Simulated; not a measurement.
## Cs₃CdBr₅: field-gradient calculation

The run: field-gradient calculation of Cs₃CdBr₅ (18 atoms in the cell). Method and program: DFT, PBE, plane-wave PAW, default files, scalar-relativistic, no spin polarisation.

Its volume is 1.02 times that of the source entry. It belongs to a series of runs on one base structure; here: volume scaled by 1.02. Figures and captions count atoms from 1; the log counts them from 0 in places.

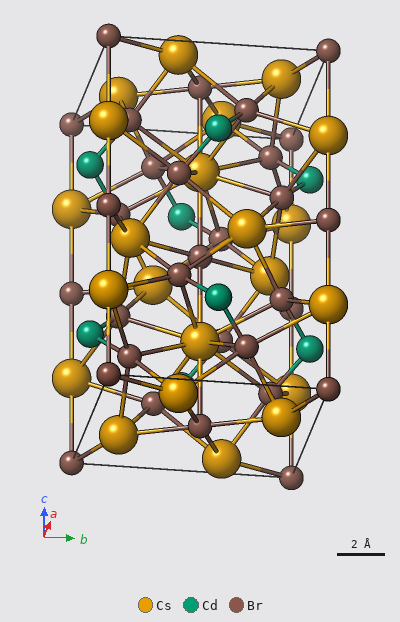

**Figure 1.** The structure as given in the input (ball-and-stick view of the cell 2 times as large as that of the calculation, set on its symmetry axes, seen at an oblique angle).

## Input file
```yaml
crystal:
  lattice:
    - [-4.8131664858, 4.8131664858, 7.9834743784]
    - [4.8131664858, -4.8131664858, 7.9834743784]
    - [4.8131664858, 4.8131664858, -7.9834743784]
  atoms:
    - { symbol: Cs, position: [0.25, 0.25, 0.0] }
    - { symbol: Cs, position: [0.75, 0.75, 0.0] }
    - { symbol: Cs, position: [0.6560998868, 0.1560998868, 0.8121997737] }
    - { symbol: Cs, position: [0.1560998868, 0.3439001132, 0.5] }
    - { symbol: Cs, position: [0.3439001132, 0.8439001132, 0.1878002263] }
    - { symbol: Cs, position: [0.8439001132, 0.6560998868, 0.5] }
    - { symbol: Cd, position: [0.25, 0.75, 0.5] }
    - { symbol: Cd, position: [0.75, 0.25, 0.5] }
    - { symbol: Br, position: [0.0, 0.0, 0.0] }
    - { symbol: Br, position: [0.5, 0.5, 0.0] }
    - { symbol: Br, position: [1.0028478722, 0.5028478722, 0.8068053393] }
    - { symbol: Br, position: [0.5028478722, 0.6960425329, 0.5] }
    - { symbol: Br, position: [0.6960425329, 0.1960425329, 0.1931946607] }
    - { symbol: Br, position: [0.1960425329, 1.0028478722, 0.5] }
    - { symbol: Br, position: [0.4971521278, 0.3039574671, 0.5] }
    - { symbol: Br, position: [-0.0028478722, 0.4971521278, 0.1931946607] }
    - { symbol: Br, position: [0.8039574671, -0.0028478722, 0.5] }
    - { symbol: Br, position: [0.3039574671, 0.8039574671, 0.8068053393] }
kpoints:
  mp_grid: { grid: [4, 4, 4] }
scf:
  occupations: { method: fermi_dirac, width: 0.02 }
hamiltonian:
  xc: pbe
  pseudopotentials: { kind: paw }
output:
  forces: true
  stress: true
  populations: true
  efg:
    quadrupole_moments_barn: { Cs: -0.00343, Br: 0.2579 }
    contact_densities: true
```

Launch command:
```bash
dft run input.yaml --threads 2 --pin off --max-ram 5120MiB --backend cpu --events-out ev --progress --plain --runs-dir out
```

## What the program printed
```
Cd, Cs: output.efg is read without spin–orbit coupling, which moves field gradients at and beside such atoms by some per cent and up to a factor of two; PAW files take it under magnetization.noncollinear and magnetization.spin_orbit
Engine: dft, aarch64-unknown-linux-gnu
Pseudopotentials: kind: paw
Pseudopotential: Cs, paw, valence charge 9, recommended cutoff 420 eV (normal), Cs.paw
Pseudopotential: Cd, paw, valence charge 20, recommended cutoff 420 eV (normal), Cd.paw
Pseudopotential: Br, paw, valence charge 7, recommended cutoff 420 eV (normal), Br.paw
Functional definition: PBE
  parameter kappa = 0.804
  parameter beta = 0.06672455060314922
  exchange = pbe_x(kappa = kappa, mu = beta*pi^2/3)
  correlation = pbe_c(beta = beta)
Crystal: 18 atoms, lattice volume = 739.799 Å³
Basis set: ecut = 420 eV, 14495 PW (Γ), exchange–correlation on 144×144×144 points (8 copies of the dense FFT grid, shifted against one another)
Bands: 100, of which v1, the nominal top of the filled ones, is band 82 counted from 1 (81 counted from 0)
Symmetry: 16 space group operations
Space group: I4/mcm (ITA 140), of the structure as read, at distance tolerance 9.0e-5 Å
k-points: 13 of 64
Non-local potential: Cs, projectors of the file, l = 0: 3, l = 1: 2, l = 2: 2, l = 3: 2
Non-local potential: Cd, projectors of the file, l = 0: 3, l = 1: 2, l = 2: 2, l = 3: 1
Non-local potential: Br, projectors of the file, l = 0: 2, l = 1: 2, l = 2: 2
PAW form: soft (Blöchl's): semilocal exchange-correlation on the pseudo side does not see the compensation charge
PAW one-centre angular grid: Cs, 194 points (default); XC on 64 Gauss nodes
PAW one-centre angular grid: Cd, 590 points (default); XC on 64 Gauss nodes
PAW one-centre angular grid: Br, 110 points (default); XC on 64 Gauss nodes
Initial density: superposition of atomic densities (neutral atoms: chi_scale 0, normalization atom), corrected by the library's trained network
Initial wavefunctions: pseudopotential atomic-orbital guess
Functional: x = pbe(κ = 0.804, μ = 0.2195149727645171), c = pbe(β = 0.06672455060314922)
SCF iter   1: F=—  HF=-78392.741555 eV  |F-HF|=—  |Δ(HF+E_count)|=         —  Δρ=4.75e-4  dr2=2.88e-3  ethr=1.77e-3  ⟨swp⟩=9.3  Hψ=6383  notcnv=0  defer=47
preconditioner: auto → Resta (q_TF=auto, 2.122 Å⁻¹)  ε∞=3.1  [insulator: Δε(μ)=3.025 eV  Ē_g=11.062 eV  σ=0.020 eV  W_gap=1.00  n_scr=128 (ndim 8)  ℏωp=15.9 eV  f_vac=0.051  D(μ)=0.00/eV (n_scr^D=0)  ε∞_Penn≈3.1]
SCF iter   2: F=—  HF=-78392.745940 eV  |F-HF|=—  |Δ(HF+E_count)|=   4.39e-3  Δρ=2.63e-4  dr2=1.06e-3  ethr=1.76e-6  ⟨swp⟩=3.2  Hψ=3580  notcnv=0  defer=154
SCF iter   3: F=—  HF=-78392.746215 eV  |F-HF|=—  |Δ(HF+E_count)|=   2.75e-4  Δρ=1.51e-4  dr2=2.70e-4  ethr=6.43e-7  ⟨swp⟩=2.0  Hψ=1329  notcnv=0  defer=154
SCF iter   4: F=—  HF=-78392.746478 eV  |F-HF|=—  |Δ(HF+E_count)|=   2.63e-4  Δρ=3.43e-5  dr2=1.26e-5  ethr=1.65e-7  ⟨swp⟩=2.4  Hψ=2017  notcnv=0  defer=154
SCF iter   5: F=—  HF=-78392.746427 eV  |F-HF|=—  |Δ(HF+E_count)|=   5.09e-5  Δρ=1.70e-5  dr2=3.77e-6  ethr=7.66e-9  ⟨swp⟩=2.0  Hψ=2168  notcnv=0  defer=154
SCF iter   6: F=—  HF=-78392.746427 eV  |F-HF|=—  |Δ(HF+E_count)|=   2.62e-7  Δρ=5.97e-6  dr2=3.98e-7  ethr=2.30e-9  ⟨swp⟩=2.2  Hψ=2155  notcnv=0  defer=154
SCF iter   7: F=-78392.746427 eV  HF=-78392.746427 eV  |F-HF|=3.91e-9  |Δ(HF+E_count)|=   7.78e-8  Δρ=1.02e-6  dr2=1.99e-8  ethr=6.10e-11  ⟨swp⟩=17.5  Hψ=7461  notcnv=0
SCF 1 converged in 7 iterations: F = -78392.746427 eV  dr2 = 1.99e-8
  greatest PAW one-centre occupation: 1.000 electrons in one spin orbital (limit 2), on the Cd atom at site 7 (counted from 0), in its partial waves of l = 0
SCF converged after 7 iterations
Free energy (F): -78392.746427 eV
Harris-Foulkes:  -78392.746427 eV  (|F-HF|=3.91e-9)
Internal energy: -78392.746427 eV  (E = F + TS)
E sigma→0 (E₀):  -78392.746427 eV
Fermi energy:    4.057907 eV
--- Per-component energies (eV) ---
  E_band       = -1701.172551
  E_kinetic    = 3199.590531
  E_local      = -14654.211885  (includes V_loc(G=0)·N_el)
  E_nonlocal   = 951.604698
  E_hartree    = 6183.356252
  E_xc         = -4047.602923
  E_vxc        = -2241.441590  (∫ρ·V_xc dr)
  E_paw        = -61034.944601  (= ΣΔE_a)
  E_vpaw       = -1323.432488  (= ΣTr[D̂ρ^β])
  E_aug_tail   = 0.000017  (compensation charges beyond the density's cutoff)
  E_ewald      = -8990.538516
  E_smearing   = -0.000000  (= −TS)
  E_closure    = -0.000000  (closes the sum)
  Σ components = -78392.746427   (vs F -78392.746427, Δ=0.00e0)
--- Forces (eV/Å), atoms counted from 1 ---
  atom   1  Cs    -0.00000000     0.00000000    -0.00000000
  atom   2  Cs     0.00000000    -0.00000000     0.00000000
  atom   3  Cs     0.00614866     0.00614866    -0.00000000
  atom   4  Cs    -0.00614866     0.00614866    -0.00000000
  atom   5  Cs    -0.00614866    -0.00614866     0.00000000
  atom   6  Cs     0.00614866    -0.00614866     0.00000000
  atom   7  Cd     0.00000000    -0.00000000    -0.00000000
  atom   8  Cd     0.00000000     0.00000000     0.00000000
  atom   9  Br     0.00000000     0.00000000     0.00000000
  atom  10  Br     0.00000000     0.00000000    -0.00000000
  atom  11  Br    -0.06744058    -0.06744058    -0.05752939
  atom  12  Br     0.06744058    -0.06744058    -0.05752939
  atom  13  Br     0.06744058     0.06744058    -0.05752939
  atom  14  Br    -0.06744058     0.06744058    -0.05752939
  atom  15  Br    -0.06744058     0.06744058     0.05752939
  atom  16  Br     0.06744058     0.06744058     0.05752939
  atom  17  Br     0.06744058    -0.06744058     0.05752939
  atom  18  Br    -0.06744058    -0.06744058     0.05752939
  max |Σ_I F_I| component: 2.78e-17 eV/Å
--- Stress (GPa, compression-positive) ---
        0.469808       0.000000       0.000000
        0.000000       0.469808      -0.000000
        0.000000      -0.000000       0.504824
  P = ⅓ Tr σ = 0.4815 GPa (4.815 kbar)
--- PAW observables at the nuclei: V_zz in 10²¹ V/m², potentials from the cell's mean, atoms counted from 1 ---
  atom   1  Cs V_zz =    -2.092922   η = 0.0000   by run symmetry: allowed   C_q = +0.1736 MHz
            electrostatic potential = -9372.182399 V   contact ρ = 1900600.146057 e/Å³
  atom   2  Cs V_zz =    -2.092922   η = 0.0000   by run symmetry: allowed   C_q = +0.1736 MHz
            electrostatic potential = -9372.182399 V   contact ρ = 1900600.146057 e/Å³
  atom   3  Cs V_zz =    -6.219726   η = 0.1762   by run symmetry: allowed   C_q = +0.5158 MHz
            electrostatic potential = -9372.403917 V   contact ρ = 1900603.440065 e/Å³
  atom   4  Cs V_zz =    -6.219726   η = 0.1762   by run symmetry: allowed   C_q = +0.5158 MHz
            electrostatic potential = -9372.403917 V   contact ρ = 1900603.440065 e/Å³
  atom   5  Cs V_zz =    -6.219726   η = 0.1762   by run symmetry: allowed   C_q = +0.5158 MHz
            electrostatic potential = -9372.403917 V   contact ρ = 1900603.440065 e/Å³
  atom   6  Cs V_zz =    -6.219726   η = 0.1762   by run symmetry: allowed   C_q = +0.5158 MHz
            electrostatic potential = -9372.403917 V   contact ρ = 1900603.440065 e/Å³
  atom   7  Cd V_zz =    -1.629432   η = 0.0000   by run symmetry: allowed
            electrostatic potential = -7700.942669 V   contact ρ = 1035891.384973 e/Å³
  atom   8  Cd V_zz =    -1.629432   η = 0.0000   by run symmetry: allowed
            electrostatic potential = -7700.942669 V   contact ρ = 1035891.384973 e/Å³
  atom   9  Br V_zz =    +0.485527   η = 0.0000   by run symmetry: allowed   C_q = +3.0277 MHz
            electrostatic potential = -4907.110134 V   contact ρ = 293237.274104 e/Å³
  atom  10  Br V_zz =    +0.485527   η = 0.0000   by run symmetry: allowed   C_q = +3.0277 MHz
            electrostatic potential = -4907.110134 V   contact ρ = 293237.274104 e/Å³
  atom  11  Br V_zz =   +23.754289   η = 0.0040   by run symmetry: allowed   C_q = +148.1316 MHz
            electrostatic potential = -4905.818991 V   contact ρ = 293239.755535 e/Å³
  atom  12  Br V_zz =   +23.754289   η = 0.0040   by run symmetry: allowed   C_q = +148.1316 MHz
            electrostatic potential = -4905.818991 V   contact ρ = 293239.755535 e/Å³
  atom  13  Br V_zz =   +23.754289   η = 0.0040   by run symmetry: allowed   C_q = +148.1316 MHz
            electrostatic potential = -4905.818991 V   contact ρ = 293239.755535 e/Å³
  atom  14  Br V_zz =   +23.754289   η = 0.0040   by run symmetry: allowed   C_q = +148.1316 MHz
            electrostatic potential = -4905.818991 V   contact ρ = 293239.755535 e/Å³
  atom  15  Br V_zz =   +23.754289   η = 0.0040   by run symmetry: allowed   C_q = +148.1316 MHz
            electrostatic potential = -4905.818991 V   contact ρ = 293239.755535 e/Å³
  atom  16  Br V_zz =   +23.754289   η = 0.0040   by run symmetry: allowed   C_q = +148.1316 MHz
            electrostatic potential = -4905.818991 V   contact ρ = 293239.755535 e/Å³
  atom  17  Br V_zz =   +23.754289   η = 0.0040   by run symmetry: allowed   C_q = +148.1316 MHz
            electrostatic potential = -4905.818991 V   contact ρ = 293239.755535 e/Å³
  atom  18  Br V_zz =   +23.754289   η = 0.0040   by run symmetry: allowed   C_q = +148.1316 MHz
            electrostatic potential = -4905.818991 V   contact ρ = 293239.755535 e/Å³
--- Band table (eV; the first three rows and the last of 13) ---
  k-point 0: bands = ["-98.6804", "-98.6803", "-59.7602", "-59.7602", "-59.7602", "-59.7602", "-59.7542", "-59.7542", "-17.4723", "-17.4714", "-17.3404", "-17.3260", "-17.3063", "-17.3063", "-10.9207", "-10.8668", "-10.8382", "-10.8192", "-10.8192", "-10.8039", "-10.7835", "-10.7835", "-9.4674", "-9.4345", "-4.7780", "-4.7780", "-4.7736", "-4.7585", "-4.7503", "-4.7503", "-4.6812", "-4.6769", "-4.6488", "-4.6480", "-4.3806", "-4.3757", "-4.3242", "-4.3242", "-4.2950", "-4.2950", "-4.2803", "-4.2587", "-4.2507", "-4.1852", "-4.1852", "-4.1642", "-4.1642", "-4.1579", "-4.0486", "-4.0486", "-4.0447", "-4.0256", "-1.0349", "-0.9809", "0.2469", "0.5043", "0.5043", "0.5590", "0.6788", "0.6788", "0.9038", "0.9408", "1.2986", "1.2986", "1.3479", "1.3706", "1.4491", "1.4582", "1.4582", "1.4766", "1.5377", "1.5382", "1.5382", "1.6636", "1.6636", "1.7452", "2.2522", "2.2522", "2.3923", "2.4563", "2.5061", "2.5061", "5.5339", "6.3220", "7.9293", "8.0110", "8.0110", "8.1808", "8.1901", "8.1901", "8.3029", "8.3880", "8.7998", "8.8358", "8.8750", "8.9913", "8.9913", "9.0337", "9.0851", "9.2931"]
  k-point 1: bands = ["-98.6804", "-98.6803", "-59.7602", "-59.7602", "-59.7602", "-59.7602", "-59.7542", "-59.7542", "-17.4721", "-17.4716", "-17.3369", "-17.3297", "-17.3065", "-17.3060", "-10.9166", "-10.8933", "-10.8346", "-10.8171", "-10.8082", "-10.7930", "-10.7885", "-10.7841", "-9.4595", "-9.4414", "-4.7740", "-4.7658", "-4.7541", "-4.7521", "-4.7481", "-4.7458", "-4.6774", "-4.6773", "-4.6573", "-4.6561", "-4.4075", "-4.3744", "-4.3205", "-4.3017", "-4.2998", "-4.2997", "-4.2765", "-4.2526", "-4.2452", "-4.2066", "-4.1654", "-4.1620", "-4.1618", "-4.1244", "-4.0889", "-4.0837", "-4.0534", "-4.0423", "-1.0269", "-1.0151", "0.3649", "0.5144", "0.5175", "0.5232", "0.6363", "0.7209", "1.0547", "1.0960", "1.2374", "1.2605", "1.2725", "1.3403", "1.3977", "1.4075", "1.4098", "1.4903", "1.5003", "1.5165", "1.6030", "1.6309", "1.6842", "1.7186", "2.2490", "2.3485", "2.3812", "2.3850", "2.4504", "2.5031", "5.8391", "6.2412", "7.7041", "7.8509", "7.9660", "8.0854", "8.1802", "8.3348", "8.3972", "8.5134", "8.5299", "8.8336", "8.8938", "8.9952", "9.1483", "9.1558", "9.1784", "9.1991"]
  k-point 2: bands = ["-98.6804", "-98.6803", "-59.7602", "-59.7602", "-59.7602", "-59.7602", "-59.7542", "-59.7541", "-17.4719", "-17.4717", "-17.3329", "-17.3329", "-17.3067", "-17.3066", "-10.9128", "-10.9107", "-10.8248", "-10.8149", "-10.8083", "-10.8050", "-10.7846", "-10.7742", "-9.4516", "-9.4482", "-4.7693", "-4.7534", "-4.7457", "-4.7427", "-4.7367", "-4.7246", "-4.6775", "-4.6758", "-4.6665", "-4.6643", "-4.4502", "-4.3801", "-4.3169", "-4.3082", "-4.3012", "-4.2947", "-4.2837", "-4.2462", "-4.2381", "-4.2113", "-4.1885", "-4.1665", "-4.1326", "-4.1204", "-4.0978", "-4.0847", "-4.0605", "-4.0523", "-1.0620", "-1.0230", "0.5200", "0.5220", "0.5428", "0.6133", "0.6158", "0.6923", "1.0022", "1.2267", "1.2420", "1.3192", "1.3315", "1.3330", "1.3359", "1.3673", "1.3743", "1.3841", "1.4801", "1.4852", "1.4938", "1.5932", "1.7042", "1.7403", "2.2259", "2.2689", "2.3747", "2.4443", "2.5009", "2.5151", "6.1022", "6.1492", "7.5742", "7.7922", "8.0655", "8.1709", "8.1817", "8.2959", "8.3111", "8.4039", "8.5506", "8.7281", "8.7311", "8.8631", "8.9254", "9.1898", "9.1989", "9.2631"]
  k-point 12: bands = ["-98.6804", "-98.6803", "-59.7602", "-59.7602", "-59.7602", "-59.7602", "-59.7542", "-59.7541", "-17.4721", "-17.4715", "-17.3406", "-17.3260", "-17.3063", "-17.3063", "-10.9353", "-10.8874", "-10.8282", "-10.8282", "-10.8171", "-10.7900", "-10.7740", "-10.7740", "-9.4637", "-9.4376", "-4.7514", "-4.7514", "-4.7251", "-4.7251", "-4.7220", "-4.7061", "-4.6761", "-4.6713", "-4.6501", "-4.6474", "-4.4454", "-4.3867", "-4.3369", "-4.3369", "-4.3047", "-4.3047", "-4.2929", "-4.2747", "-4.2258", "-4.2059", "-4.2014", "-4.2014", "-4.1917", "-4.1917", "-4.0602", "-4.0602", "-4.0493", "-4.0263", "-1.1415", "-1.0118", "0.5236", "0.7165", "0.7165", "0.7215", "0.7215", "0.7707", "1.0296", "1.1446", "1.1958", "1.1958", "1.2820", "1.3043", "1.3043", "1.3140", "1.3641", "1.3686", "1.4284", "1.4687", "1.4730", "1.4730", "1.7419", "1.7419", "2.2529", "2.3102", "2.3102", "2.4770", "2.4770", "2.5269", "6.1218", "6.2865", "7.3869", "7.9763", "7.9763", "8.0779", "8.1497", "8.2305", "8.4282", "8.4520", "8.4520", "8.8327", "8.8374", "8.8374", "8.9230", "9.0858", "9.0978", "9.0978"]
--- Löwdin populations: 18 sites ---
  site symbol       q [e]
     0     Cs      8.2750
     1     Cs      8.2750
     2     Cs      8.2690
     3     Cs      8.2690
     4     Cs      8.2690
     5     Cs      8.2690
     6     Cd     18.7313
     7     Cd     18.7313
     8     Br      7.7005
     9     Br      7.7005
    10     Br      7.5920
    11     Br      7.5920
    12     Br      7.5920
    13     Br      7.5920
    14     Br      7.5920
    15     Br      7.5920
    16     Br      7.5920
    17     Br      7.5920
  spilling = 0.004723 (of n_electrons = 164.000000)
```

## File populations.tsv
```
# site	symbol	l	j	q
# orbitals = lowdin
# n_electrons = 164.000000
# spilling = 0.004723
0	Cs	0_5S	-	1.993446
0	Cs	0_6S	-	0.295886
0	Cs	1_5P	-	5.985709
1	Cs	0_5S	-	1.993446
1	Cs	0_6S	-	0.295886
1	Cs	1_5P	-	5.985709
2	Cs	0_5S	-	1.981337
2	Cs	0_6S	-	0.312643
2	Cs	1_5P	-	5.974984
3	Cs	0_5S	-	1.981337
3	Cs	0_6S	-	0.312643
3	Cs	1_5P	-	5.974984
4	Cs	0_5S	-	1.981337
4	Cs	0_6S	-	0.312643
4	Cs	1_5P	-	5.974984
5	Cs	0_5S	-	1.981337
5	Cs	0_6S	-	0.312643
5	Cs	1_5P	-	5.974984
6	Cd	0_4S	-	1.996303
6	Cd	0_5S	-	0.747005
6	Cd	1_4P	-	5.999188
6	Cd	2_4D	-	9.988847
7	Cd	0_4S	-	1.996303
7	Cd	0_5S	-	0.747005
7	Cd	1_4P	-	5.999188
7	Cd	2_4D	-	9.988847
8	Br	0_4S	-	1.912118
8	Br	1_4P	-	5.788345
9	Br	0_4S	-	1.912118
9	Br	1_4P	-	5.788345
10	Br	0_4S	-	1.916510
10	Br	1_4P	-	5.675465
11	Br	0_4S	-	1.916510
11	Br	1_4P	-	5.675465
12	Br	0_4S	-	1.916510
12	Br	1_4P	-	5.675465
13	Br	0_4S	-	1.916510
13	Br	1_4P	-	5.675465
14	Br	0_4S	-	1.916510
14	Br	1_4P	-	5.675465
15	Br	0_4S	-	1.916510
15	Br	1_4P	-	5.675465
16	Br	0_4S	-	1.916510
16	Br	1_4P	-	5.675465
17	Br	0_4S	-	1.916510
17	Br	1_4P	-	5.675465
```

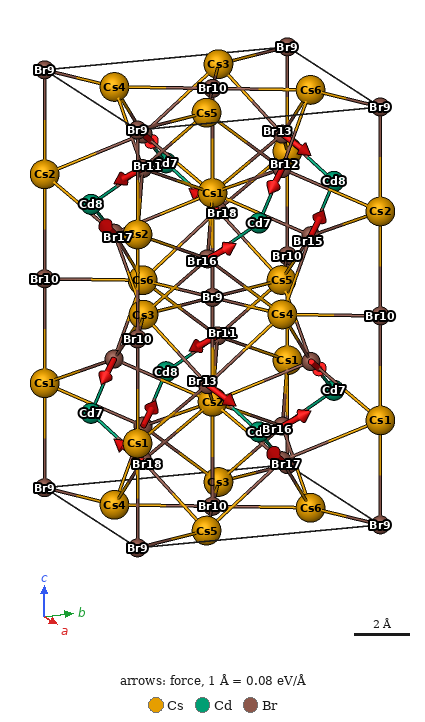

**Figure 2.** Forces on the atoms as red arrows (ball-and-stick view of the cell 2 times as large as that of the calculation, set on its symmetry axes, seen slightly off an axis; atoms are numbered from 1 in the order of the input). The largest act on Br11, Br12, Br13, Br14, Br15, Br16 and 2 more (0.11 eV/Å). The geometry is not a stationary point of this energy.

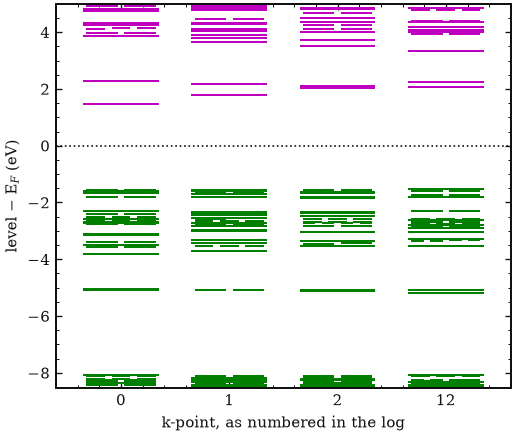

**Figure 3.** Kohn–Sham levels near the Fermi level (dotted) at the few k-points that the log prints; levels within 0.02 eV of each other stand side by side. Among these points the highest filled and lowest empty levels are 3.01 eV apart, which is the gap on the mesh.

## Results in brief

| quantity | value |
| --- | --- |
| outcome | converged |
| space group (tolerance 0.01 Å) | I4/mcm (140) |
| electrons treated | 164 |
| free energy | −78392.7464 eV |
| Fermi energy | 4.058 eV |
| gap on the k-point mesh | 3.01 eV |
| pressure | 0.48 GPa |
| field gradient V_zz (10²¹ V/m²) | Cs −2.09, Cs −2.09, Cs −6.22, Cs −6.22, Cs −6.22, Cs −6.22, Cd −1.63, Cd −1.63 (the first 8 of 18 sites) |
| largest force (length of the vector) | 0.111 eV/Å |
| hardware | 2 threads of Arm Neoverse V2, 24 GiB of memory available, shared host |
| wall time | 48 s (CPU time 94 s) |
| peak memory | 1.7 GiB |

## Remarks

The program warns: the field gradients leave out spin–orbit coupling.
